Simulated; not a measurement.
# Exchange in Rb₂MnF₄, computed in two ways

Rb₂MnF₄, tetragonal, space group I4/mmm (No. 139), a = 4.200 Å and c = 13.770 Å. Both sets of couplings belong to the same antiferromagnetic state, computed with PBEsol+U (a plane-wave cutoff of 420 eV and 8 × 8 × 4 k-points for the magnetic cell of 14 atoms), with U = 4 eV on Mn d. One comes from small turns of the moments, whose directions were held while everything else could respond; the other from the magnetic force theorem: the moments turn rigidly by small angles and nothing else responds. Energies follow E = −Σ J(ij) e(i)·e(j) with each pair counted twice, so J > 0 favours parallel moments.

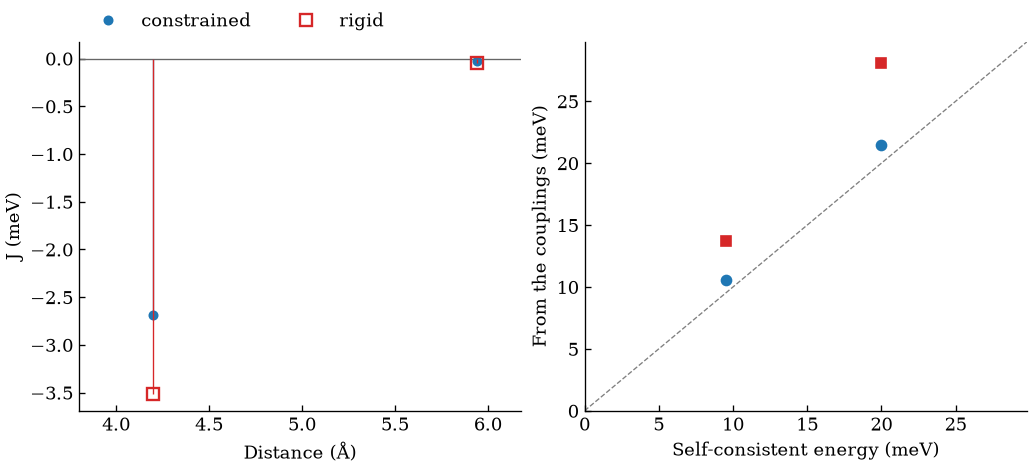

At 4.20 Å, where coupling is strongest, J is −2.69 meV with constrained and −3.51 meV with rigid moments. The second plot sets the energies of two other collinear orders, as the couplings predict them, against self-consistent runs (all per magnetic atom and from this state). The constrained set is off by 1.52 meV at most, the rigid one by 8.14 meV, and the constrained set is closer for every order. Rigid moments are the cheaper approximation; they can miss the size of a coupling and at times its sign. The measured Néel temperature is about 38.4 K (arXiv:cond-mat/0504684). The cell is a computed one from the Materials Project, not a measured one.

Wall times of the underlying runs (PBEsol+U, spin-polarised, Rb2MnF4, cutoff 420 eV), all on 4 threads of Arm Neoverse V2, shared host:

| run | atoms | k-mesh | runs | wall time |
| --- | --- | --- | --- | --- |
| SCF | 7 | 8×8×8 | 1 | 17 s |
| SCF | 14 | 8×4×8 | 1 | 49 s |
| SCF, exchange couplings and bands, from a saved state | 14 | 8×8×4 | 2 | 3.9 to 65 min each |

Each time is that of one step. Some steps read the files of earlier runs, which need not all be listed here.
